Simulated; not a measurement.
# Y_Hf in HfO2 (P2_1/c), charge +1

How does the lattice of HfO2 (P2_1/c) respond to Y_Hf at charge +1, and which states lie at the filling edge? The model is a cell of 96 host atoms with 1 Hf taken out and 1 Y put in.

Calculated with an electronic-structure code; plane-wave PAW DFT, r2SCAN; relaxation and single points of a defect supercell at fixed charge in a uniform background.

**1. Starting point**

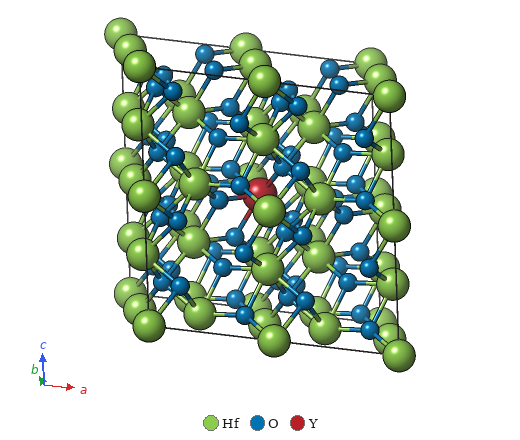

Start, viewed slightly off an axis; hafnium green, oxygen blue, yttrium red. Bonds to atoms that aren't drawn are left out. Some periodic images of atoms are drawn too.

The cell holds 96 atoms: 31 Hf, 64 O and 1 Y. Its edges and angles: a = 10.229 Å, b = 10.363 Å, c = 10.593 Å, α = 90.0°, β = 99.5°, γ = 90.0°. It derives from HfO2 (space group P2_1/c). Nearest the centre at fractional (0.638, 0.521, 0.604): Y88 at 0.00 Å, O93 at 2.04 Å, O22 at 2.05 Å, O68 at 2.14 Å, O84 at 2.14 Å, O91 at 2.16 Å, O53 at 2.24 Å, O90 at 2.25 Å. The cell carries charge +1.

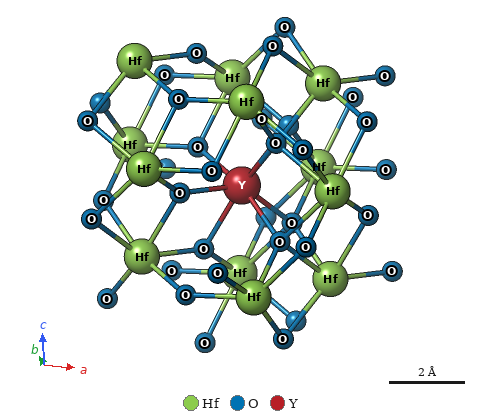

The atoms within 5 Å of the centre.

Known beforehand: the electronic dielectric constant, principal values (4.68, 5.06, 5.10), and the static one, principal values (15.30, 19.46, 21.76), computed on the host (DFPT, PBEsol, on the r2SCAN cell), and a cell off the functional's own equilibrium shifts the ionic part.

The cell's shortest repeat is 10.2 Å.

**2. Relaxing the atoms, r2SCAN**

Each atom starts 0.05 Å or so off its site in a random direction. Forces are taken at one point at (¼, ¼, ¼). The cell holds 1 electron fewer than the neutral one, with a uniform background that keeps it neutral on the whole.

Contents of qp1.relax/input.yaml:

```yaml
crystal:
  lattice:
    - [10.22945049, 0.0, 0.00878192]
    - [0.0, 10.36262867, 0.0]
    - [-1.7504376, 0.0, 10.44767514]
  atoms:
    - { symbol: Hf, position: [0.13808867, 0.22908642, 0.35413071] }
    - { symbol: Hf, position: [0.36191133, 0.47908642, 0.39586929] }
    - { symbol: Hf, position: [0.36191133, 0.27091358, 0.14586929] }
    - { symbol: Hf, position: [0.13808867, 0.02091358, 0.10413071] }
    - { symbol: O, position: [0.22399849, 0.37118579, 0.48921096] }
    - { symbol: O, position: [0.27600151, 0.12118579, 0.26078904] }
    - { symbol: O, position: [0.27600151, 0.12881421, 0.01078904] }
    - { symbol: O, position: [0.22399849, 0.37881421, 0.23921096] }
    - { symbol: O, position: [0.03497133, 0.16673768, 0.17213161] }
    - { symbol: O, position: [0.46502867, 0.41673768, 0.07786839] }
    - { symbol: O, position: [0.46502867, 0.33326232, 0.32786839] }
    - { symbol: O, position: [0.03497133, 0.08326232, 0.42213161] }
    - { symbol: Hf, position: [0.13808867, 0.22908642, 0.85413071] }
    - { symbol: Hf, position: [0.36191133, 0.47908642, 0.89586929] }
    - { symbol: Hf, position: [0.36191133, 0.27091358, 0.64586929] }
    - { symbol: Hf, position: [0.13808867, 0.02091358, 0.60413071] }
    - { symbol: O, position: [0.22399849, 0.37118579, 0.98921096] }
    - { symbol: O, position: [0.27600151, 0.12118579, 0.76078904] }
    - { symbol: O, position: [0.27600151, 0.12881421, 0.51078904] }
    - { symbol: O, position: [0.22399849, 0.37881421, 0.73921096] }
    - { symbol: O, position: [0.03497133, 0.16673768, 0.67213161] }
    - { symbol: O, position: [0.46502867, 0.41673768, 0.57786839] }
    - { symbol: O, position: [0.46502867, 0.33326232, 0.82786839] }
    - { symbol: O, position: [0.03497133, 0.08326232, 0.92213161] }
    - { symbol: Hf, position: [0.13808867, 0.72908642, 0.35413071] }
    - { symbol: Hf, position: [0.36191133, 0.97908642, 0.39586929] }
    - { symbol: Hf, position: [0.36191133, 0.77091358, 0.14586929] }
    - { symbol: Hf, position: [0.13808867, 0.52091358, 0.10413071] }
    - { symbol: O, position: [0.22399849, 0.87118579, 0.48921096] }
    - { symbol: O, position: [0.27600151, 0.62118579, 0.26078904] }
    - { symbol: O, position: [0.27600151, 0.62881421, 0.01078904] }
    - { symbol: O, position: [0.22399849, 0.87881421, 0.23921096] }
    - { symbol: O, position: [0.03497133, 0.66673768, 0.17213161] }
    - { symbol: O, position: [0.46502867, 0.91673768, 0.07786839] }
    - { symbol: O, position: [0.46502867, 0.83326232, 0.32786839] }
    - { symbol: O, position: [0.03497133, 0.58326232, 0.42213161] }
    - { symbol: Hf, position: [0.13808867, 0.72908642, 0.85413071] }
    - { symbol: Hf, position: [0.36191133, 0.97908642, 0.89586929] }
    - { symbol: Hf, position: [0.36191133, 0.77091358, 0.64586929] }
    - { symbol: Hf, position: [0.13808867, 0.52091358, 0.60413071] }
    - { symbol: O, position: [0.22399849, 0.87118579, 0.98921096] }
    - { symbol: O, position: [0.27600151, 0.62118579, 0.76078904] }
    - { symbol: O, position: [0.27600151, 0.62881421, 0.51078904] }
    - { symbol: O, position: [0.22399849, 0.87881421, 0.73921096] }
    - { symbol: O, position: [0.03497133, 0.66673768, 0.67213161] }
    - { symbol: O, position: [0.46502867, 0.91673768, 0.57786839] }
[... 2 lines left out ...]
    - { symbol: Hf, position: [0.63808867, 0.22908642, 0.35413071] }
    - { symbol: Hf, position: [0.86191133, 0.47908642, 0.39586929] }
    - { symbol: Hf, position: [0.86191133, 0.27091358, 0.14586929] }
    - { symbol: Hf, position: [0.63808867, 0.02091358, 0.10413071] }
[... 8 lines left out ...]
    - { symbol: Hf, position: [0.63808867, 0.22908642, 0.85413071] }
    - { symbol: Hf, position: [0.86191133, 0.47908642, 0.89586929] }
    - { symbol: Hf, position: [0.86191133, 0.27091358, 0.64586929] }
    - { symbol: Hf, position: [0.63808867, 0.02091358, 0.60413071] }
[... 8 lines left out ...]
    - { symbol: Hf, position: [0.63808867, 0.72908642, 0.35413071] }
    - { symbol: Hf, position: [0.86191133, 0.97908642, 0.39586929] }
    - { symbol: Hf, position: [0.86191133, 0.77091358, 0.14586929] }
    - { symbol: Hf, position: [0.63808867, 0.52091358, 0.10413071] }
[... 8 lines left out ...]
    - { symbol: Hf, position: [0.63808867, 0.72908642, 0.85413071] }
    - { symbol: Hf, position: [0.86191133, 0.97908642, 0.89586929] }
    - { symbol: Hf, position: [0.86191133, 0.77091358, 0.64586929] }
    - { symbol: "Y", position: [0.63808867, 0.52091358, 0.60413071] }
    - { symbol: O, position: [0.72399849, 0.87118579, 0.98921096] }
    - { symbol: O, position: [0.77600151, 0.62118579, 0.76078904] }
    - { symbol: O, position: [0.77600151, 0.62881421, 0.51078904] }
    - { symbol: O, position: [0.72399849, 0.87881421, 0.73921096] }
    - { symbol: O, position: [0.53497133, 0.66673768, 0.67213161] }
    - { symbol: O, position: [0.96502867, 0.91673768, 0.57786839] }
    - { symbol: O, position: [0.96502867, 0.83326232, 0.82786839] }
    - { symbol: O, position: [0.53497133, 0.58326232, 0.92213161] }
  host:
    repeats: [2, 2, 2]
    atoms:
      - { symbol: Hf, position: [0.27617734, 0.45817284, 0.70826142] }
      - { symbol: Hf, position: [0.72382266, 0.95817284, 0.79173858] }
      # ... 10 more atoms of the perfect host
total_charge: 1
basis:
  ecutwfc: 500
  xc_grid: 2
hamiltonian:
  xc: r2scan
  pseudopotentials: { kind: paw, paw: { folder: soft_1 } }
kpoints:
  mp_grid: { grid: [1, 1, 1], shift: [0.25, 0.25, 0.25] }
scf:
  occupations: { method: fixed }
  max_iter: 80
output:
  forces: true
  charged_corrections:
    epsilon: [[5.04, 0.0, 0.14], [0.0, 5.06, 0.0], [0.14, 0.0, 4.74]]
    static_epsilon: [[21.35, 0.0, 1.58], [0.0, 19.46, 0.0], [1.58, 0.0, 15.71]]
    defect_position: [0.638089, 0.520914, 0.604131]
relax:
  f_tol: 0.02
  max_steps: 80
  random_displacement: { amplitude: 0.05, seed: 9812 }
checkpoint:
  write: "../qp1.relax.run"
  compress: false
  write_wavefunctions: true
  write_every: 100000
```

Run with:

```sh
$ dft run input.yaml --threads 32 --pin off --max-ram 56524MiB --backend cuda --events-out ev --progress --plain --runs-dir out --max-vram 78GiB
```

Numbers of over 12 decimals in the logs are rounded to 6 here.

What it wrote:

```text
[... repeated set-up lines and file paths are left out, and long positions are rounded to six places ...]
Engine: dft, aarch64-unknown-linux-gnu
Pseudopotentials: kind: paw
Pseudopotential: Hf, paw, valence charge 26, recommended cutoff 500 eV (meta_gga), soft_1/Hf.paw
Pseudopotential: O, paw, valence charge 6, recommended cutoff 500 eV (meta_gga), soft_1/O.paw
Pseudopotential: Y, paw, valence charge 11, recommended cutoff 500 eV (meta_gga), soft_1/Y.paw
Functional definition: r2SCAN
  parameter k0 = 0.174
  parameter k1 = 0.065
  parameter a1 = 4.9479
  exchange = r2scan_x(k0 = k0, k1 = k1, a1 = a1)
  correlation = r2scan_c
[...]
Crystal: 96 atoms, lattice volume = 1107.655 Å³
Basis set: ecut = 500 eV, 28081 PW (Γ), exchange–correlation on 150×160×160 points (8 copies of the dense FFT grid, shifted against one another)
Bands: 720, of which v1, the nominal top of the filled ones, is band 600 counted from 1 (599 counted from 0)
Symmetry: 1 space group operations
k-points: 1
Non-local potential: Hf, projectors of the file, l = 0: 3, l = 1: 2, l = 2: 2, l = 3: 3
Non-local potential: O, projectors of the file, l = 0: 2, l = 1: 2, l = 2: 1
Non-local potential: Y, projectors of the file, l = 0: 3, l = 1: 2, l = 2: 2, l = 3: 1
PAW form: soft (Blöchl's): semilocal exchange-correlation on the pseudo side does not see the compensation charge
PAW frozen core: Hf, regenerated for the run's functional (the file was generated under x = pbe(κ = 0.804, μ = 0.219515), c = pbe(β = 0.066725))
PAW frozen core: O, regenerated for the run's functional (the file was generated under x = pbe(κ = 0.804, μ = 0.219515), c = pbe(β = 0.066725))
PAW frozen core: Y, regenerated for the run's functional (the file was generated under x = pbe(κ = 0.804, μ = 0.219515), c = pbe(β = 0.066725))
PAW one-centre angular grid: Hf, 974 points (default); XC on 224 Gauss nodes
PAW one-centre angular grid: O, 302 points (default); XC on 160 Gauss nodes
PAW one-centre angular grid: Y, 590 points (default); XC on 160 Gauss nodes
Initial density: superposition of atomic densities (chi_scale 0.1, normalization cell, long waves kept (reshape's long-wave potential 0.18 eV rms))
Initial wavefunctions: pseudopotential atomic-orbital guess
[...]
Functional: x = r2scan, c = r2scan; τ floored in thin density (d = 2e-4 eV/Å³)
SCF iter   1: F=—  HF=-528215.579210 eV  |F-HF|=—  |Δ(HF+E_count)|=         —  Δρ=9.44e-2  dr2=8.24e1  dr2_τ=5.28e0  ethr=3.10e-3  ⟨swp⟩=4.0  Hψ=1944  notcnv=0  defer=116
preconditioner: auto → Resta (q_TF=auto, 2.765 Å⁻¹)  ε∞=4.5  [insulator: Δε(μ)=0.119 eV  Ē_g=20.069 eV  n_scr=410 (ndim 8)  ℏωp=37.6 eV  f_vac=0.006  ε∞_Penn≈4.5]
SCF iter   2: F=—  HF=-528205.128240 eV  |F-HF|=—  |Δ(HF+E_count)|=    1.05e1  Δρ=5.03e-2  dr2=2.86e1  dr2_τ=1.89e0  ethr=3.10e-3  ⟨swp⟩=3.0  Hψ=1406  notcnv=0  defer=116
[...]
SCF iter  19: F=-528201.237806 eV  HF=-528201.237811 eV  |F-HF|=5.46e-6  |Δ(HF+E_count)|=   1.79e-7  Δρ=2.25e-5  dr2=7.37e-6  dr2_τ=5.26e-7  ethr=8.33e-10  ⟨swp⟩=3.0  Hψ=1983  notcnv=0
SCF 1 converged in 19 iterations: F = -528201.237806 eV  dr2 = 7.37e-6
  greatest PAW one-centre occupation: 0.999 electrons in one spin orbital (limit 2), on the Hf atom at site 73 (counted from 0), in its partial waves of l = 3
relax step   1: F+E_penalty+E_count = -528201.23780600 eV  Δ(F+E_penalty+E_count) = +0.000e0 eV  max|allowed force component| = 2.618e0 eV/Å  Δτ_max = 0.0000 Å  (19 SCF iters, dr2 threshold 1.00e-5 eV, accepted)
[... the SCF cycles and remarks between the steps are left out from here to the last step ...]
relax step   2: F+E_penalty+E_count = -528203.85345965 eV  Δ(F+E_penalty+E_count) = -2.616e0 eV  max|allowed force component| = 7.897e-1 eV/Å  Δτ_max = 0.1953 Å  (13 SCF iters, dr2 threshold 1.00e-4 eV, accepted)
relax step   3: F+E_penalty+E_count = -528204.44591010 eV  Δ(F+E_penalty+E_count) = -5.925e-1 eV  max|allowed force component| = 1.666e-1 eV/Å  Δτ_max = 0.0814 Å  (14 SCF iters, dr2 threshold 3.90e-5 eV, accepted)
relax step   4: F+E_penalty+E_count = -528204.45784510 eV  Δ(F+E_penalty+E_count) = -1.194e-2 eV  max|allowed force component| = 8.963e-2 eV/Å  Δτ_max = 0.0230 Å  (15 SCF iters, dr2 threshold 1.73e-6 eV, accepted)
relax step   5: F+E_penalty+E_count = -528204.46053887 eV  Δ(F+E_penalty+E_count) = -2.694e-3 eV  max|allowed force component| = 2.716e-2 eV/Å  Δτ_max = 0.0083 Å  (11 SCF iters, dr2 threshold 5.02e-7 eV, accepted)
[...]
SCF 6 converged in 9 iterations: F = -528204.460819 eV  dr2 = 4.54e-8
relax step   6: F+E_penalty+E_count = -528204.46081937 eV  Δ(F+E_penalty+E_count) = -2.805e-4 eV  max|allowed force component| = 7.995e-3 eV/Å  Δτ_max = 0.0020 Å  (9 SCF iters, accepted)
[...]
SCF 7 converged in 4 iterations: F = -528204.460819 eV  dr2 = 5.67e-9
[...]
SCF converged after 4 iterations
[...]
- { symbol: Hf, position: [0.360281, 0.771042, 0.647188] }
    - { symbol: Hf, position: [0.138946, 0.519860, 0.604248] }
    - { symbol: O, position: [0.224404, 0.871170, 0.990830] }
    - { symbol: O, position: [0.276158, 0.621270, 0.761102] }
    - { symbol: O, position: [0.275448, 0.629269, 0.510422] }
    - { symbol: O, position: [0.222847, 0.879104, 0.740492] }
    - { symbol: O, position: [0.035153, 0.666259, 0.672581] }
    - { symbol: O, position: [0.464276, 0.918153, 0.578775] }
    - { symbol: O, position: [0.464571, 0.836069, 0.831306] }
    - { symbol: O, position: [0.035612, 0.584197, 0.923041] }
    - { symbol: Hf, position: [0.640264, 0.228770, 0.354449] }
    - { symbol: Hf, position: [0.861401, 0.480087, 0.395744] }
    - { symbol: Hf, position: [0.861295, 0.271042, 0.145866] }
    - { symbol: Hf, position: [0.639410, 0.020544, 0.104196] }
    - { symbol: O, position: [0.731484, 0.364333, 0.486540] }
    - { symbol: O, position: [0.776260, 0.120988, 0.260781] }
    - { symbol: O, position: [0.776132, 0.129214, 0.010524] }
    - { symbol: O, position: [0.723592, 0.378570, 0.238722] }
    - { symbol: O, position: [0.534467, 0.165812, 0.171898] }
    - { symbol: O, position: [0.966742, 0.415451, 0.077748] }
    - { symbol: O, position: [0.965285, 0.334024, 0.326831] }
    - { symbol: O, position: [0.533409, 0.085192, 0.422755] }
    - { symbol: Hf, position: [0.640522, 0.229970, 0.854698] }
    - { symbol: Hf, position: [0.862146, 0.479429, 0.895941] }
    - { symbol: Hf, position: [0.863448, 0.269065, 0.646345] }
    - { symbol: Hf, position: [0.639515, 0.019878, 0.605095] }
    - { symbol: O, position: [0.724417, 0.371889, 0.991257] }
    - { symbol: O, position: [0.777076, 0.119023, 0.760955] }
    - { symbol: O, position: [0.776321, 0.125556, 0.511574] }
    - { symbol: O, position: [0.732246, 0.370526, 0.747106] }
    - { symbol: O, position: [0.534659, 0.165993, 0.672835] }
    - { symbol: O, position: [0.965864, 0.417520, 0.579556] }
    - { symbol: O, position: [0.971151, 0.335893, 0.828221] }
    - { symbol: O, position: [0.533890, 0.084381, 0.922985] }
    - { symbol: Hf, position: [0.639676, 0.729204, 0.353794] }
    - { symbol: Hf, position: [0.860695, 0.978604, 0.396560] }
    - { symbol: Hf, position: [0.861188, 0.770061, 0.145598] }
    - { symbol: Hf, position: [0.639739, 0.520392, 0.104033] }
    - { symbol: O, position: [0.722020, 0.872091, 0.489957] }
    - { symbol: O, position: [0.775463, 0.620443, 0.258290] }
    - { symbol: O, position: [0.775743, 0.628747, 0.011193] }
    - { symbol: O, position: [0.724139, 0.878799, 0.239431] }
    - { symbol: O, position: [0.534833, 0.668434, 0.168775] }
    - { symbol: O, position: [0.966198, 0.915659, 0.078236] }
    - { symbol: O, position: [0.965146, 0.833314, 0.327970] }
    - { symbol: O, position: [0.527940, 0.587060, 0.412044] }
    - { symbol: Hf, position: [0.638730, 0.730806, 0.854123] }
    - { symbol: Hf, position: [0.862184, 0.978941, 0.895875] }
    - { symbol: Hf, position: [0.860687, 0.768562, 0.645448] }
    - { symbol: Y, position: [0.639346, 0.516743, 0.605288] }
    - { symbol: O, position: [0.724632, 0.872201, 0.990016] }
    - { symbol: O, position: [0.781893, 0.625550, 0.766436] }
    - { symbol: O, position: [0.781797, 0.633599, 0.503823] }
    - { symbol: O, position: [0.724254, 0.878757, 0.739915] }
    - { symbol: O, position: [0.532276, 0.675917, 0.675540] }
    - { symbol: O, position: [0.965438, 0.914868, 0.577689] }
    - { symbol: O, position: [0.967393, 0.835490, 0.827811] }
    - { symbol: O, position: [0.534565, 0.583528, 0.920933] }
```

It took 11 s on 1 × NVIDIA GB200 with 32 threads of Arm Neoverse V2, shared host; peak memory 2.7 GiB.

The steps of the relaxation:

| step | energy less that of the first step (eV) | largest force component (eV/Å) |
| --- | --- | --- |
| 1 | 0.0000 | 2.6183 |
| 2 | -2.6157 | 0.7897 |
| 3 | -3.2081 | 0.1666 |
| 4 | -3.2200 | 0.0896 |
| 5 | -3.2227 | 0.0272 |
| 6 | -3.2230 | 0.0080 |

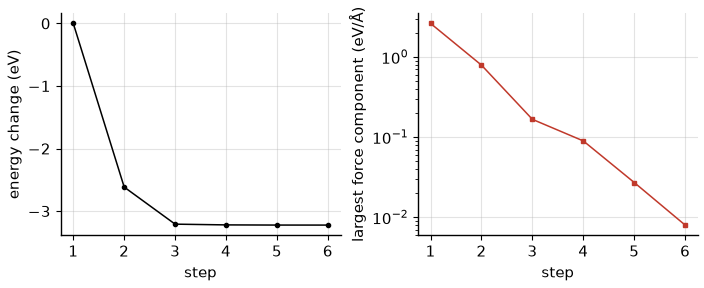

Energy and largest force along the relaxation.

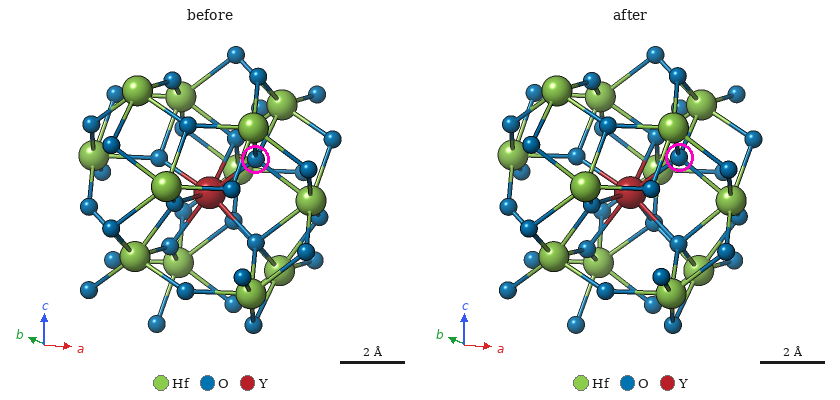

Before and after: the atoms that start within 5 Å of the centre. O68, which moves most, is ringed if it is among them.

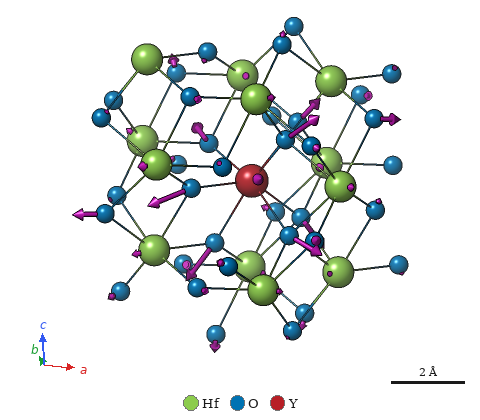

Displacements in the relaxation from the typed sites near the centre, exaggerated, the mean shift taken out; the longest in the cell stands for 0.14 Å.

The atoms that moved most (Å, from the sites as typed, ahead of the random displacement, the mean shift of all atoms taken out):

| atom | dx | dy | dz | length |
| --- | --- | --- | --- | --- |
| O68 | 0.070 | -0.086 | 0.080 | 0.137 |
| O22 | -0.107 | -0.049 | -0.052 | 0.129 |
| O84 | -0.055 | 0.039 | -0.108 | 0.127 |
| O91 | 0.070 | 0.049 | -0.075 | 0.114 |
| O53 | 0.080 | -0.071 | -0.030 | 0.111 |
| O93 | -0.035 | 0.095 | 0.034 | 0.106 |
| O90 | 0.049 | 0.045 | 0.057 | 0.088 |
| O5 | -0.075 | -0.010 | -0.011 | 0.076 |

The largest force component ends at 0.0080 eV/Å, within the tolerance of 0.02 eV/Å. The energy fell by 3.22 eV, counted from the randomly displaced start.

Neighbours of Y88 at the end:

| atom | distance (Å) |
| --- | --- |
| O22 | 2.164 |
| O93 | 2.178 |
| O68 | 2.233 |
| O84 | 2.292 |
| O91 | 2.293 |
| O53 | 2.314 |
| O90 | 2.344 |
| Hf2 | 3.351 |

[end of part 1 of 2]

[Logs are printed without paths, hosts, clocks, repeated set-up lines and the standing remarks that a program may print on its own settings, such as how far it seeks lower states.]

[Hosts, paths, dates, database ids (printed as entryN), source tags and the programs' standing remarks are cut or masked in the printed files.]

[A defect's name tells the site on which it was built; relaxed atoms can leave that site.]

[For some hosts the program warned that the k-mesh of the response run may be too coarse for force constants and the static dielectric constant; such warnings are not shown here.]
